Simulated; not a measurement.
# B2 (triplet): one geometry, many settings at distance B1–B2 = 4.237 Å

Aim: run B2 (triplet) at one geometry under a spread of methods and options, and see what each costs and gives.

The runs use an electronic-structure code, Gaussian basis; the settings change from run to run.

13 further runs of the same task are left out: 10 that didn't finish, 3 set aside as unsound or not needed.

### Step 1. The geometry

The geometry derives from a PBE0/def2-TZVP stationary point (not a proven minimum). One bond is set to the value named and the two fragments are kept rigid.

2 atoms, charge 0, spin multiplicity 3.

Atoms are counted from 1 here; the program's logs count them from 0.

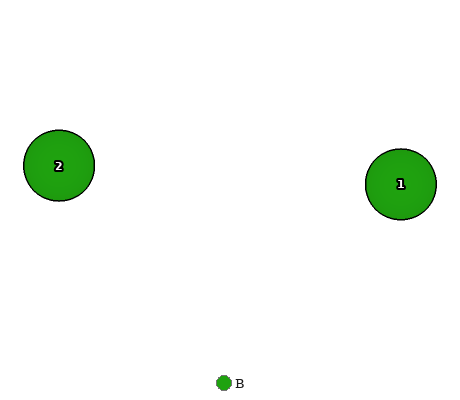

The geometry (boron green); atoms are numbered from 1 in the order of the file.

### Step 2. HF/6-31G

Input file in.yaml:

```yaml
crystal:
  periodic: [false, false, false]
  atoms:
    - {symbol: B, position_ang: [0.000000, 0.000000, 0.000000]}
    - {symbol: B, position_ang: [0.000000, 0.000000, 4.237000]}
basis:
  gaussian: {orbitals: 6-31G}
magnetization: {spin_polarized: false, initial_magnetization: 2}
hamiltonian: {xc: hf}
output: {forces: true, orbitals: {seedname: orbitals}}
```

The run is started by

```sh
$ dft run in.yaml --threads 1 --pin off --events-out ev --progress --plain --max-ram 2393MiB
```

The log of the run:

```text
Functional definition: HF
  name "HF"
  cite "Fock, Z. Phys. 61, 126 (1930) doi:10.1007/BF01340294"
  parent pbe
  exchange = exact_x
  correlation = 0
252 factors; integrals over basis functions are off by at most 4.1e-4 eV
mean field evaluation 1: about -1331.4804 eV, gradient 2.5e0 eV
mean field evaluation 2: about -1331.4805 eV, gradient 2.5e0 eV
mean field evaluation 4: about -1331.5701 eV, gradient 1.9e-1 eV
mean field evaluation 8: about -1331.5704 eV, gradient 1.2e-3 eV
mean field evaluation 16: about -1333.2214 eV, gradient 5.7e0 eV
mean field evaluation 32: about -1334.4374 eV, gradient 7.5e-6 eV
mean field evaluation 64: about -1334.4073 eV, gradient 8.9e-3 eV
mean field evaluation 96: about -1334.4384 eV, gradient 3.2e-2 eV
mean field evaluation 128: about -1334.4314 eV, gradient 1.3e-2 eV
mean field evaluation 160: about -1334.3963 eV, gradient 4.6e-1 eV
mean field evaluation 192: about -1334.4130 eV, gradient 2.0e-2 eV
mean field evaluation 224: about -1334.4125 eV, gradient 1.8e-1 eV
mean field evaluation 256: about -1334.3741 eV, gradient 1.3e-2 eV
mean field evaluation 288: about -1333.2911 eV, gradient 6.9e0 eV
mean field -1334.43741499 eV, -49.0396704866 hartree, gradient 8.4e-9 eV, S^2 2.000000; 13 other end points of the search recorded, 0 dependent functions left out
the calculation of the forces begins
reference -1334.43741499 eV, -49.0396704866 hartree; 6, 4 occupied and 12, 14 virtual orbitals, 252 factors
Total energy: -1334.43741499 eV, -49.0396704866 hartree
Atom 0 at     0.000000     0.000000     0.000000 Å, force    -0.000000    -0.000000     0.033315 eV/Å
Atom 1 at     0.000000     0.000000     4.237000 Å, force     0.000000    -0.000000    -0.033315 eV/Å
Dipole moment:     0.000000     0.000000     0.039912 e Å
```

It took 0.33 s on 1 thread of Arm Neoverse V1, shared host.

### Step 3. CCSD/cc-pVDZ

Input file in.yaml:

```yaml
crystal:
  periodic: [false, false, false]
  atoms:
    - {symbol: B, position_ang: [0.000000, 0.000000, 0.000000]}
    - {symbol: B, position_ang: [0.000000, 0.000000, 4.237000]}
basis:
  gaussian: {orbitals: cc-pVDZ}
magnetization: {spin_polarized: true, initial_magnetization: 2}
hamiltonian: {xc: {name: r2SCAN}}
correlation: {method: ccsd, electrons: valence}
scf: {lower_state_search: off}
output: {forces: true}
```

Launched as before.

The log of the run (excerpt; [...] marks lines left out):

```text
Functional definition: r2SCAN
  name "r2SCAN"
  cite "Furness, Kaplan, Ning, Perdew & Sun, J. Phys. Chem. Lett. 11, 8208 (2020) doi:10.1021/acs.jpclett.0c02405"
  cite "Furness, Kaplan, Ning, Perdew & Sun, J. Phys. Chem. Lett. 11, 9248 (2020) doi:10.1021/acs.jpclett.0c03077"
  parent r2scan
[...]
266 factors; integrals over basis functions are off by at most 3.3e-4 eV
[...]
mean field -1340.71876297 eV, -49.2705057672 hartree, gradient 1.6e-6 eV, S^2 2.010892; 2 other end points of the search recorded, 0 dependent functions left out
2 core orbitals not correlated: weight in the atoms' cores, before any rotation towards them, 1.000 or more for the frozen orbitals, at most 0.000 for the correlated occupied ones
reference -1334.84934872 eV, -49.0548087722 hartree; 4, 2 occupied and 22, 24 virtual orbitals, 266 factors
second order -2.05391257 eV of doubles, -0.09106510 eV of singles
cycle   1  -2.83009608 eV  change   -6.8e-1 eV  update   8.8e-2
[...]
cycle   4  -3.33527209 eV  change   -4.7e-9 eV  update   7.1e-9
[...]
Total energy: -1338.18462081 eV, -49.1773777607 hartree
Atom 0 at     0.000000     0.000000     0.000000 Å, force    -0.000000     0.000000     0.030822 eV/Å
Atom 1 at     0.000000     0.000000     4.237000 Å, force    -0.000000     0.000000    -0.030822 eV/Å
Dipole moment:    -0.000000     0.000000    -0.036737 e Å
Checks for a lower state left out: starts, cluster_reference, orbital_swaps, neighbouring_geometries, increment
```

Run time: 7 s. Hardware: 1 thread of Arm Neoverse V1, shared host.

From the report: ⟨S²⟩ of the determinant 2.011 (pure triplet: 2.00); correlation -3.3353 eV; T1 0.035; largest double amplitude 0.12. The orbitals are Kohn-Sham ones, so correlation energy and T1 don't compare with those on Hartree-Fock orbitals.

### Step 4. CCSD(T) on UHF/def2-SVPD

Input file in.yaml:

```yaml
crystal:
  periodic: [false, false, false]
  atoms:
    - {symbol: B, position_ang: [0.000000, 0.000000, 0.000000]}
    - {symbol: B, position_ang: [0.000000, 0.000000, 4.237000]}
basis:
  gaussian: {orbitals: def2-SVPD}
magnetization: {spin_polarized: true, initial_magnetization: 2}
correlation: {method: ccsd_t, electrons: valence}
```

Same command.

The log of the run (excerpt; [...] marks lines left out):

```text
Functional definition: HF
  name "HF"
  cite "Fock, Z. Phys. 61, 126 (1930) doi:10.1007/BF01340294"
  parent pbe
[...]
398 factors; integrals over basis functions are off by at most 3.9e-4 eV
[...]
mean field -1333.45200481 eV, -49.0034573306 hartree, gradient 2.9e-6 eV, S^2 2.019740; 30 other end points of the search recorded, 0 dependent functions left out
determinant -1333.45200481 eV, -49.0034573306 hartree, with singles and doubles -1336.70890942 eV, -49.1231463674 hartree
determinant -1333.44656958 eV, -49.0032575893 hartree, with singles and doubles -1336.70392935 eV, -49.1229633531 hartree
determinant -1333.43236890 eV, -49.0027357243 hartree, with singles and doubles -1336.68621746 eV, -49.1223124530 hartree
determinant -1333.42377227 eV, -49.0024198040 hartree, with singles and doubles -1336.67684408 eV, -49.1219679880 hartree
[...]
determinant -1333.44656958 eV, -49.0032575893 hartree, with singles and doubles -1336.68438589 eV, -49.1222451441 hartree
determinant -1333.43236890 eV, -49.0027357243 hartree, with singles and doubles -1336.66749014 eV, -49.1216242368 hartree
determinant -1333.42377227 eV, -49.0024198040 hartree, with singles and doubles -1336.65932361 eV, -49.1213241225 hartree
determinant -1333.37664571 eV, -49.0006879347 hartree, with singles and doubles -1336.62132423 eV, -49.1199276711 hartree
2 core orbitals not correlated: weight in the atoms' cores, before any rotation towards them, 1.000 or more for the frozen orbitals, at most 0.000 for the correlated occupied ones
reference -1333.45200481 eV, -49.0034573306 hartree; 4, 2 occupied and 34, 36 virtual orbitals, 398 factors
second order -2.04160987 eV of doubles, -0.00000000 eV of singles
cycle   1  -3.23862602 eV  change   -2.3e-6 eV  update   5.5e-6
perturbative correction -0.05568938 eV, -0.0020465469 hartree
Total energy: -1336.74632021 eV, -49.1245211884 hartree
```

Wall time 6 s (1 thread of Arm Neoverse V1, shared host).

From the report: ⟨S²⟩ of the determinant 2.020 (pure triplet: 2.00); correlation -3.2943 eV; T1 0.014; largest double amplitude 0.12.

### Step 5. NEVPT2(4,5)/6-31G

Input file in.yaml:

```yaml
crystal:
  periodic: [false, false, false]
  atoms:
    - {symbol: B, position_ang: [0.000000, 0.000000, 0.000000]}
    - {symbol: B, position_ang: [0.000000, 0.000000, 4.237000]}
basis:
  gaussian: {orbitals: 6-31G}
magnetization: {spin_polarized: false, initial_magnetization: 2}
correlation: {method: sc_nevpt2, electrons: valence, active_space: {window: {electrons: 4, orbitals: 5}}}
scf: {lower_state_search: off}
```

Same command.

The log of the run (excerpt; [...] marks lines left out):

```text
Functional definition: HF
  name "HF"
  cite "Fock, Z. Phys. 61, 126 (1930) doi:10.1007/BF01340294"
  parent pbe
[...]
252 factors; integrals over basis functions are off by at most 4.1e-4 eV
[...]
mean field -1334.43741499 eV, -49.0396704866 hartree, gradient 2.6e-6 eV, S^2 2.000000; 0 other end points of the search recorded, 0 dependent functions left out
reference -1334.43741499 eV, -49.0396704866 hartree; 6, 4 occupied and 12, 14 virtual orbitals, 252 factors
state -1335.37077959 eV, -49.0739710029 hartree
state -1335.37077959 eV, -49.0739710029 hartree; corrected -1336.12953157 eV, -49.1018546241 hartree
Total energy: -1336.12953157 eV, -49.1018546241 hartree
Checks for a lower state left out: stability, starts, cluster_reference, orbital_swaps, neighbouring_geometries, increment
```

Wall time 0.15 s (1 thread of Arm Neoverse V1, shared host).

From the report: 24 determinants; active occupations 1.89, 1.00, 1.00, 0.06, 0.06.

### Step 6. CCSDT/aug-cc-pVDZ

Input file in.yaml:

```yaml
crystal:
  periodic: [false, false, false]
  atoms:
    - {symbol: B, position_ang: [0.000000, 0.000000, 0.000000]}
    - {symbol: B, position_ang: [0.000000, 0.000000, 4.237000]}
basis:
  gaussian: {orbitals: aug-cc-pVDZ}
magnetization: {spin_polarized: false, initial_magnetization: 2}
hamiltonian: {xc: {name: B3LYP}}
correlation: {method: ccsdt, electrons: valence}
```

Same command.

The log of the run (excerpt; [...] marks lines left out):

```text
Functional definition: B3LYP
  name "B3LYP"
  cite "Stephens, Devlin, Chabalowski & Frisch, J. Phys. Chem. 98, 11623 (1994) doi:10.1021/j100096a001"
  cite "Becke, Phys. Rev. A 38, 3098 (1988) doi:10.1103/PhysRevA.38.3098"
  cite "Lee, Yang & Parr, Phys. Rev. B 37, 785 (1988) doi:10.1103/PhysRevB.37.785"
  cite "Vosko, Wilk & Nusair, Can. J. Phys. 58, 1200 (1980) doi:10.1139/p80-159"
[...]
759 factors; integrals over basis functions are off by at most 1.3e-7 eV
[...]
mean field -1342.12499885 eV, -49.3221839826 hartree, gradient 2.8e-9 eV, S^2 2.000000; 12 other end points of the search recorded, 0 dependent functions left out
[...]
2 core orbitals not correlated: weight in the atoms' cores, before any rotation towards them, 1.000 or more for the frozen orbitals, at most 0.000 for the correlated occupied ones
reference -1334.71666917 eV, -49.0499328886 hartree; 4, 2 occupied and 40, 42 virtual orbitals, 759 factors
second order -2.14165750 eV of doubles, -0.18773771 eV of singles
cycle   1  -3.05410416 eV  change   -7.2e-1 eV  update   9.2e-2
[...]
cycle  37  -3.63484800 eV  change   -3.7e-7 eV  update   6.2e-7
Total energy: -1338.35151717 eV, -49.1835110889 hartree
```

Run time: 25 s. Hardware: 1 thread of Arm Neoverse V1, shared host.

From the report: correlation -3.6348 eV; T1 0.031; largest double amplitude 0.10. The orbitals are Kohn-Sham ones, so correlation energy and T1 don't compare with those on Hartree-Fock orbitals.

### Step 7. CCSD(T) on UHF/6-31++G**

Input file in.yaml:

```yaml
crystal:
  periodic: [false, false, false]
  atoms:
    - {symbol: B, position_ang: [0.000000, 0.000000, 0.000000]}
    - {symbol: B, position_ang: [0.000000, 0.000000, 4.237000]}
basis:
  gaussian: {orbitals: "6-31++G**"}
magnetization: {spin_polarized: true, initial_magnetization: 2}
correlation: {method: ccsd_t, electrons: all, diis_vectors: 4}
```

Launched as before.

The log of the run (excerpt; [...] marks lines left out):

```text
Functional definition: HF
  name "HF"
  cite "Fock, Z. Phys. 61, 126 (1930) doi:10.1007/BF01340294"
  parent pbe
[...]
326 factors; integrals over basis functions are off by at most 7.0e-4 eV
[...]
mean field -1334.80037226 eV, -49.0530089203 hartree, gradient 1.1e-6 eV, S^2 2.009124; 27 other end points of the search recorded, 0 dependent functions left out
determinant -1334.80037226 eV, -49.0530089203 hartree, with singles and doubles -1338.16504792 eV, -49.1766584702 hartree
determinant -1334.79321534 eV, -49.0527459084 hartree, with singles and doubles -1338.15904968 eV, -49.1764380391 hartree
determinant -1334.78101888 eV, -49.0522976967 hartree, with singles and doubles -1338.14223074 eV, -49.1758199543 hartree
determinant -1334.77218110 eV, -49.0519729143 hartree, with singles and doubles -1338.12251391 eV, -49.1750953741 hartree
[...]
determinant -1331.47998445 eV, -48.9309869191 hartree, with singles and doubles -1336.57359350 eV, -49.1181735990 hartree
determinant -1334.80037226 eV, -49.0530089203 hartree, with singles and doubles -1338.11128493 eV, -49.1746827168 hartree
determinant -1334.79321534 eV, -49.0527459084 hartree, with singles and doubles -1338.10504736 eV, -49.1744534903 hartree
determinant -1334.78101888 eV, -49.0522976967 hartree, with singles and doubles -1338.08791228 eV, -49.1738237877 hartree
determinant -1334.77218110 eV, -49.0519729143 hartree, with singles and doubles -1338.07919026 eV, -49.1735032595 hartree
determinant -1334.72421537 eV, -49.0502102063 hartree, with singles and doubles -1338.04070211 eV, -49.1720888461 hartree
reference -1334.80037226 eV, -49.0530089203 hartree; 6, 4 occupied and 32, 34 virtual orbitals, 326 factors
second order -2.22981450 eV of doubles, -0.00000000 eV of singles
cycle   1  -3.31090987 eV  change    2.8e-6 eV  update   5.3e-6
perturbative correction -0.05166010 eV, -0.0018984736 hartree
Total energy: -1338.16294223 eV, -49.1765810875 hartree
```

It took 6.5 s on 1 thread of Arm Neoverse V1, shared host.

From the report: ⟨S²⟩ of the determinant 2.009 (pure triplet: 2.00); correlation -3.3626 eV; T1 0.009; largest double amplitude 0.07.

### Step 8. CCSD(T) on UHF/aug-cc-pVDZ

Input file in.yaml:

```yaml
crystal:
  periodic: [false, false, false]
  atoms:
    - {symbol: B, position_ang: [0.000000, 0.000000, 0.000000]}
    - {symbol: B, position_ang: [0.000000, 0.000000, 4.237000]}
basis:
  gaussian: {orbitals: aug-cc-pVDZ}
magnetization: {spin_polarized: true, initial_magnetization: 2}
correlation: {method: ccsd_t, electrons: outside_noble_gas}
scf: {lower_state_search: full}
```

Launched as before.

The log of the run (excerpt; [...] marks lines left out):

```text
Functional definition: HF
  name "HF"
  cite "Fock, Z. Phys. 61, 126 (1930) doi:10.1007/BF01340294"
  parent pbe
[...]
460 factors; integrals over basis functions are off by at most 5.1e-4 eV
[...]
mean field -1335.03751648 eV, -49.0617238098 hartree, gradient 1.9e-6 eV, S^2 2.020958; 34 other end points of the search recorded, 0 dependent functions left out
determinant -1335.03751648 eV, -49.0617238098 hartree, with singles and doubles -1338.31726020 eV, -49.1822521684 hartree
determinant -1335.03275670 eV, -49.0615488911 hartree, with singles and doubles -1338.31175360 eV, -49.1820498043 hartree
determinant -1335.01835263 eV, -49.0610195513 hartree, with singles and doubles -1338.29404444 eV, -49.1813990048 hartree
determinant -1335.00884609 eV, -49.0606701922 hartree, with singles and doubles -1338.28287179 eV, -49.1809884176 hartree
[...]
determinant -1335.03275670 eV, -49.0615488911 hartree, with singles and doubles -1338.29214195 eV, -49.1813290897 hartree
determinant -1335.01835263 eV, -49.0610195513 hartree, with singles and doubles -1338.27543821 eV, -49.1807152386 hartree
determinant -1335.00884609 eV, -49.0606701922 hartree, with singles and doubles -1338.26604089 eV, -49.1803698935 hartree
determinant -1334.95633153 eV, -49.0587403179 hartree, with singles and doubles -1338.22062609 eV, -49.1787009301 hartree
2 core orbitals not correlated: weight in the atoms' cores, before any rotation towards them, 1.000 or more for the frozen orbitals, at most 0.000 for the correlated occupied ones
reference -1335.03751648 eV, -49.0617238098 hartree; 4, 2 occupied and 40, 42 virtual orbitals, 460 factors
second order -2.03464585 eV of doubles, -0.00000000 eV of singles
cycle   1  -3.26064916 eV  change   -1.1e-6 eV  update   4.7e-6
perturbative correction -0.05233840 eV, -0.0019234009 hartree
Total energy: -1338.35050404 eV, -49.1834738571 hartree
```

Wall time 10 s (1 thread of Arm Neoverse V1, shared host).

From the report: ⟨S²⟩ of the determinant 2.021 (pure triplet: 2.00); correlation -3.3130 eV; T1 0.014; largest double amplitude 0.06.

### Step 9. CCSDT(Q) on ROHF/def2-SVP

Input file in.yaml:

```yaml
crystal:
  periodic: [false, false, false]
  atoms:
    - {symbol: B, position_ang: [0.000000, 0.000000, 0.000000]}
    - {symbol: B, position_ang: [0.000000, 0.000000, 4.237000]}
basis:
  gaussian: {orbitals: def2-SVP, point_charges: [{charge: 1.00, position_ang: [2.785, -0.483, -0.706]}]}
magnetization: {spin_polarized: false, initial_magnetization: 2}
hamiltonian: {pseudopotentials: {relativity: none}}
correlation: {method: ccsdt_q, electrons: valence, diis_vectors: 4}
```

Launched as before.

The log of the run (excerpt; [...] marks lines left out):

```text
Functional definition: HF
  name "HF"
  cite "Fock, Z. Phys. 61, 126 (1930) doi:10.1007/BF01340294"
  parent pbe
[...]
452 factors; integrals over basis functions are off by at most 8.0e-8 eV
[...]
mean field -1334.02450570 eV, -49.0244963501 hartree, gradient 9.9e-6 eV, S^2 2.000000; 21 other end points of the search recorded, 0 dependent functions left out
[...]
determinant -1334.02450570 eV, -49.0244963501 hartree, with singles and doubles -1337.20037544 eV, -49.1412074104 hartree
determinant -1333.91232432 eV, -49.0203737605 hartree, with singles and doubles -1337.09034497 eV, -49.1371638654 hartree
determinant -1333.91045783 eV, -49.0203051684 hartree, with singles and doubles -1337.08917431 eV, -49.1371208442 hartree
determinant -1333.38959815 eV, -49.0011639279 hartree, with singles and doubles -1336.62962041 eV, -49.1202325498 hartree
[...]
determinant -1330.82450110 eV, -48.9068983503 hartree, with singles and doubles -1334.02672977 eV, -49.0245780834 hartree
determinant -1334.02450570 eV, -49.0244963501 hartree, with singles and doubles -1337.19916023 eV, -49.1411627524 hartree
determinant -1333.91232432 eV, -49.0203737605 hartree, with singles and doubles -1337.08989865 eV, -49.1371474634 hartree
determinant -1333.91045783 eV, -49.0203051684 hartree, with singles and doubles -1337.08904272 eV, -49.1371160084 hartree
[...]
2 core orbitals not correlated: weight in the atoms' cores, before any rotation towards them, 1.000 or more for the frozen orbitals, at most 0.000 for the correlated occupied ones
reference -1334.02450570 eV, -49.0244963501 hartree; 4, 2 occupied and 22, 24 virtual orbitals, 452 factors
second order -1.95981055 eV of doubles, -0.09611362 eV of singles
cycle   1  -2.70321395 eV  change   -6.5e-1 eV  update   8.7e-2
[...]
cycle  99  -3.24480360 eV  change   -6.4e-8 eV  update   7.1e-7
perturbative correction -0.00029757 eV, -0.0000109354 hartree
Total energy: -1337.26960687 eV, -49.1437516184 hartree
```

It took 9.5 s on 1 thread of Arm Neoverse V1, shared host.

From the report: correlation -3.2451 eV; T1 0.025; largest double amplitude 0.14.

### Step 10. CCSDT(Q) on ROHF/cc-pVDZ

Input file in.yaml:

```yaml
crystal:
  periodic: [false, false, false]
  atoms:
    - {symbol: B, position_ang: [0.000000, 0.000000, 0.000000]}
    - {symbol: B, position_ang: [0.000000, 0.000000, 4.237000]}
basis:
  gaussian: {orbitals: cc-pVDZ}
magnetization: {spin_polarized: false, initial_magnetization: 2}
correlation: {method: ccsdt_q, electrons: outside_noble_gas}
scf: {lower_state_search: off}
output: {forces: true}
```

The command is unchanged.

The log of the run (excerpt; [...] marks lines left out):

```text
Functional definition: HF
  name "HF"
  cite "Fock, Z. Phys. 61, 126 (1930) doi:10.1007/BF01340294"
  parent pbe
[...]
469 factors; integrals over basis functions are off by at most 1.3e-7 eV
[...]
mean field -1334.82311956 eV, -49.0538448682 hartree, gradient 4.9e-10 eV, S^2 2.000000; 0 other end points of the search recorded, 0 dependent functions left out
2 core orbitals not correlated: weight in the atoms' cores, before any rotation towards them, 1.000 or more for the frozen orbitals, at most 0.000 for the correlated occupied ones
reference -1334.82311956 eV, -49.0538448682 hartree; 4, 2 occupied and 22, 24 virtual orbitals, 469 factors
second order -2.05176408 eV of doubles, -0.11950402 eV of singles
cycle   1  -2.89198877 eV  change   -7.2e-1 eV  update   8.9e-2
[...]
cycle  15  -3.45188159 eV  change   -1.0e-9 eV  update   3.1e-9
perturbative correction -0.00257746 eV, -0.0000947199 hartree
[...]
Total energy: -1338.27757861 eV, -49.1807938968 hartree
Atom 0 at     0.000000     0.000000     0.000000 Å, force    -0.000000     0.000000     0.057528 eV/Å
Atom 1 at     0.000000     0.000000     4.237000 Å, force     0.000000    -0.000000    -0.057528 eV/Å
Dipole moment:     0.000000    -0.000000    -0.033059 e Å
Checks for a lower state left out: starts, cluster_reference, orbital_swaps, neighbouring_geometries, increment
```

It took 35 s on 1 thread of Arm Neoverse V1, shared host; peak memory 0.25 GiB.

From the report: correlation -3.4545 eV; T1 0.023; largest double amplitude 0.16.

### Step 11. The runs in one table

| level | correlated | functions | energy (eV) | time |
| --- | --- | --- | --- | --- |
| HF/6-31G |  | 18 | -1334.4374 | 0.33 s |
| CCSD/cc-pVDZ (on r2SCAN orbitals) | valence | 28 | -1338.1846 | 7 s |
| CCSD(T) on UHF/def2-SVPD | valence | 40 | -1336.7463 | 6 s |
| NEVPT2(4,5)/6-31G | valence | 18 | -1336.1295 | 0.15 s |
| CCSDT/aug-cc-pVDZ (on B3LYP orbitals) | valence | 46 | -1338.3515 | 25 s |
| CCSD(T) on UHF/6-31++G** | all | 38 | -1338.1629 | 6.5 s |
| CCSD(T) on UHF/aug-cc-pVDZ | outside noble gas | 46 | -1338.3505 | 10 s |
| CCSDT(Q) on ROHF/def2-SVP (beside a point charge) | valence | 28 | -1337.2696 | 9.5 s |
| CCSDT(Q) on ROHF/cc-pVDZ | outside noble gas | 28 | -1338.2776 | 35 s |

### Step 12. Outcome

| quantity | value |
| --- | --- |
| runs | 9 |
| quickest | NEVPT2(4,5)/6-31G, 0.15 s |
| slowest | CCSDT(Q) on ROHF/cc-pVDZ, 35 s |

Total energies in different bases, with other cores or another treatment of relativity can't be set against each other. CCSDT(Q) on ROHF/cc-pVDZ took 234 times as long as NEVPT2(4,5)/6-31G; the jobs differ in more than the method.
